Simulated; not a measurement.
# A series of single points on SnTe

System: SnTe (2 atoms in the cell).
Method: DFT, LDA, PAW with the program's default frozen-core files, scalar-relativistic; harmonic phonons by finite displacements, no spin polarisation.

The 7 runs differ only in the geometry, by an even scaling of the cell at fixed fractional positions. The structure derives from an entry of the Crystallography Open Database.

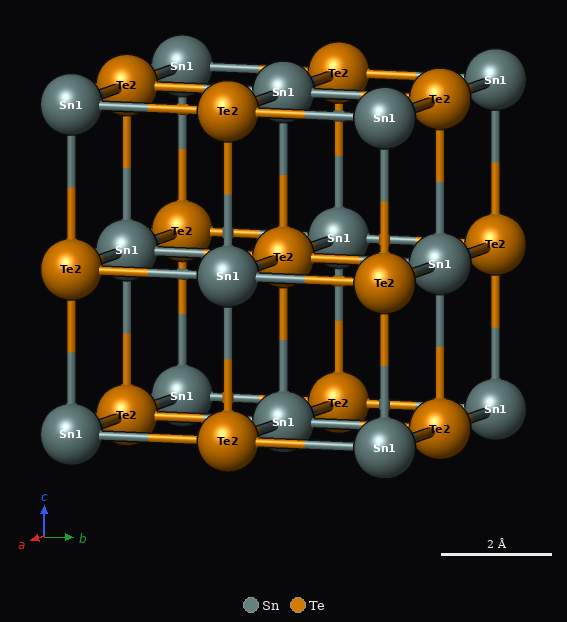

Figure 1. The structure of run 4 (ball-and-stick view of the cell 4 times as large as that of the calculation, set on its symmetry axes, seen slightly off an axis; atoms are numbered from 1 in the order of the input).

**Input of run 4**
```yaml
crystal:
  lattice:
    - [3.04816561529, 3.04816561529, 0.0]
    - [-3.04816561529, 3.04816561529, 0.0]
    - [0.0, 3.04816561529, 3.04816561529]
  atoms:
    - { symbol: Sn, position: [0.0, 0.0, 0.0] }
    - { symbol: Te, position: [0.5, 0.5, 0.0] }
kpoints:
  mp_grid: { grid: [10, 10, 10] }
scf:
  occupations: { method: fixed }
hamiltonian:
  xc: lda
  pseudopotentials: { kind: paw }
phonons:
  supercell: [1, 1, 1]
```

Command:
```bash
dft run input.yaml --threads 1 --pin off --max-ram 3072MiB --backend cpu --events-out ev --progress --plain --runs-dir out
```

Run 6 differs from it as follows:
```diff
-    - [3.04816561529, 3.04816561529, 0.0]
-    - [-3.04816561529, 3.04816561529, 0.0]
-    - [0.0, 3.04816561529, 3.04816561529]
+    - [3.11814407465, 3.11814407465, 0.0]
+    - [-3.11814407465, 3.11814407465, 0.0]
+    - [0.0, 3.11814407465, 3.11814407465]
```

**Results, with one run withheld**

| run | volume per atom (Å³) | free energy per atom, from the lowest run given (meV) | gap on the mesh (eV) |
| --- | --- | --- | --- |
| 1 | 24.995 | 201.46 | 0.03 |
| 2 | 26.255 | 104.19 | 0.15 |
| 3 | 27.198 | 54.56 | 0.25 |
| 4 | 28.321 | 16.60 | 0.30 |
| 5 | 29.220 | 0.00 | 0.31 |
| 6 | 30.317 | ? | ? |
| 7 | 31.680 | 2.65 | 0.07 |

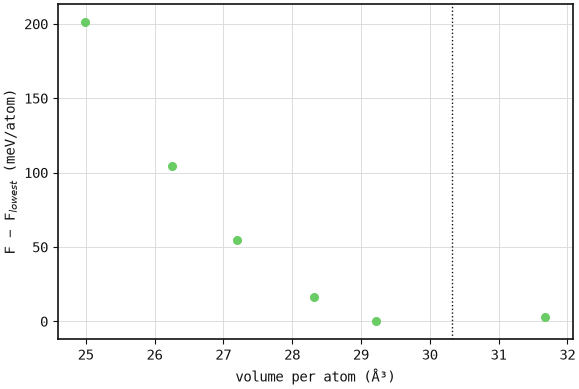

Figure 2. Free energy per atom of the runs given; the dotted line marks run 6.

Fit the runs given and predict run 6.

A cubic polynomial in V^(−2/3) (the Birch–Murnaghan form), fitted to the 6 runs given, misses them by at most 0.02 meV per atom. With x = V^(−2/3) − 0.10894 Å⁻², it reads F = 31.267 + 12563 x + 1.0561e+06 x² + 1.9989e+06 x³ (meV per atom). At run 6 it gives −6.52 meV per atom, and the run itself gives −6.51. The fit has its minimum at 30.301 Å³ per atom, where V d²F/dV² gives 50.7 GPa: the bulk modulus at this level, since symmetry fixes the shape and the positions. The gap on the mesh lies between 0.03 eV (run 1) and 0.31 eV (run 5); run 6 has 0.20 eV. These are gaps of this functional on this mesh, which can miss the band edges; they aren't the measured gap.

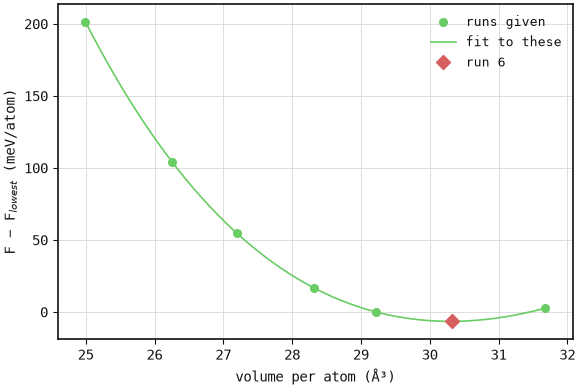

Figure 3. The fit and the withheld run.

**Output, shortened to warnings, some set-up lines, iterations and results (run 6)**
```
Basis set: ecut = 420 eV, 1243 PW (Γ)
Symmetry: 48 space group operations
k-points: 47 of 1000
Initial density: superposition of atomic densities (neutral atoms: chi_scale 0, normalization atom), corrected by the library's trained network
[...]
SCF iter   1: F=—  HF=-12707.282344 eV  |F-HF|=—  |Δ(HF+E_count)|=         —  Δρ=5.53e-3  dr2=7.60e-3  ethr=1.77e-3  ⟨swp⟩=5.0  Hψ=3802  notcnv=0  defer=80
SCF iter   2: F=—  HF=-12707.277226 eV  |F-HF|=—  |Δ(HF+E_count)|=   5.12e-3  Δρ=2.10e-3  dr2=1.11e-3  ethr=2.53e-5  ⟨swp⟩=2.0  Hψ=1839  notcnv=0  defer=88
SCF iter   3: F=—  HF=-12707.276879 eV  |F-HF|=—  |Δ(HF+E_count)|=   3.47e-4  Δρ=3.19e-4  dr2=8.50e-5  ethr=3.71e-6  ⟨swp⟩=2.0  Hψ=1697  notcnv=0  defer=89
SCF iter   4: F=—  HF=-12707.276853 eV  |F-HF|=—  |Δ(HF+E_count)|=   2.56e-5  Δρ=9.84e-5  dr2=1.01e-5  ethr=2.83e-7  ⟨swp⟩=2.0  Hψ=1598  notcnv=0  defer=71
SCF iter   5: F=—  HF=-12707.276850 eV  |F-HF|=—  |Δ(HF+E_count)|=   3.51e-6  Δρ=2.91e-5  dr2=5.12e-7  ethr=3.37e-8  ⟨swp⟩=2.1  Hψ=1086  notcnv=0  defer=8
[... 13 lines ...]
SCF iter   3: F=—  HF=-12707.276850 eV  |F-HF|=—  |Δ(HF+E_count)|=   7.11e-8  Δρ=6.84e-6  dr2=3.91e-8  ethr=1.54e-9  ⟨swp⟩=2.6  Hψ=2689  notcnv=0  defer=115
SCF iter   4: F=—  HF=-12707.276850 eV  |F-HF|=—  |Δ(HF+E_count)|=   1.20e-8  Δρ=2.22e-6  dr2=1.06e-9  ethr=1.30e-10  ⟨swp⟩=2.1  Hψ=3094  notcnv=0  defer=115
SCF iter   5: F=—  HF=-12707.276850 eV  |F-HF|=—  |Δ(HF+E_count)|=  1.15e-10  Δρ=2.76e-7  dr2=4.00e-11  ethr=3.54e-12  ⟨swp⟩=2.0  Hψ=2582  notcnv=0  defer=115
SCF iter   6: F=-12707.276850 eV  HF=-12707.276850 eV  |F-HF|=1.82e-12  |Δ(HF+E_count)|=  5.46e-12  Δρ=6.62e-8  dr2=1.67e-12  ethr=1.00e-12  ⟨swp⟩=6.8  Hψ=8608  notcnv=0
SCF 3 converged in 6 iterations: F = -12707.276850 eV  dr2 = 1.67e-12
SCF converged after 8 iterations
Free energy (F): -12707.276850 eV
Harris-Foulkes:  -12707.276850 eV  (|F-HF|=7.28e-12)
Internal energy: -12707.276850 eV  (E = F + TS)
E sigma→0 (E₀):  -12707.276850 eV
Fermi energy:    9.755148 eV
--- Per-component energies (eV) ---
  E_band       = -348.989764
  E_kinetic    = 369.295918
  E_local      = -2117.082484  (includes V_loc(G=0)·N_el)
  E_nonlocal   = -333.088551
  E_hartree    = 1334.780122
  E_xc         = -504.195199
  E_vxc        = -204.875641  (∫ρ·V_xc dr)
  E_paw        = -8501.914281  (= ΣΔE_a)
  E_vpaw       = -732.798917  (= ΣTr[D̂ρ^β])
  E_aug_tail   = -0.000211  (compensation charges beyond the density's cutoff)
  E_ewald      = -2956.175725
  E_core_change = 1.103559  (= ΣΔE_core)
  E_smearing   = -0.000000  (= −TS)
  E_closure    = 0.000000  (closes the sum)
  Σ components = -12707.276850   (vs F -12707.276850, Δ=0.00e0)
--- Forces (eV/Å), atoms counted from 1 ---
  atom   1  Sn    -0.00000000    -0.00000000    -0.00000000
  atom   2  Te    -0.00000000    -0.00000000     0.00000000
  max |Σ_I F_I| component: 2.95e-30 eV/Å
--- Phonons: 2 displaced members + reference (amplitude 0.0025 Å, Σ member SCF iterations 12) ---
  symmetry images taken by strict's conditions (phonons.symmetry_images: auto; settled by no image being taken that strict refuses); asymmetry of the core-correction force 7.4e-14 eV/Å at the most on a site, 8.9e-14 eV/Å summed over every site of the supercell
  ASR residual: 1.391e-4 → 0.000e0 eV/Å²; symmetrization residual: 1.875e-5 eV/Å²
  largest component of a force at the reference: 3.5e-30 eV/Å
  ASR residual per site (eV/Å²): 9.88e-5 1.39e-4
  Γ frequencies (cm⁻¹): 0.00 0.00 0.00 22.18 22.18 22.18
  density of states and harmonic sums: on the 17×17×20 q-mesh, interpolated from the force constants of a 1×1×1 supercell (no non-analytic term)
  largest difference from the sums on the solved wave vectors: F 1.10e0 eV, S 1.36e-3 and C_V 2.58e-4 eV/K
  zero-point energy: 0.005686 eV/cell   skipped modes (ω ≤ 0): 3   left out of the sums: 8.65e-5 of the cell's modes: C_V's classical limit lies that fraction below 3 k_B per atom; for a crystal, a wire or a layer, F and S can be off by more, and a phonons.interpolated_qmesh denser along its …
```

Run times: 7 timed runs behind this (LDA phonon) took 12 to 14 s of wall time each (median 13 s), on one thread of Intel Xeon Platinum 8488C (Sapphire Rapids). The hosts were shared, and the program was a development build.
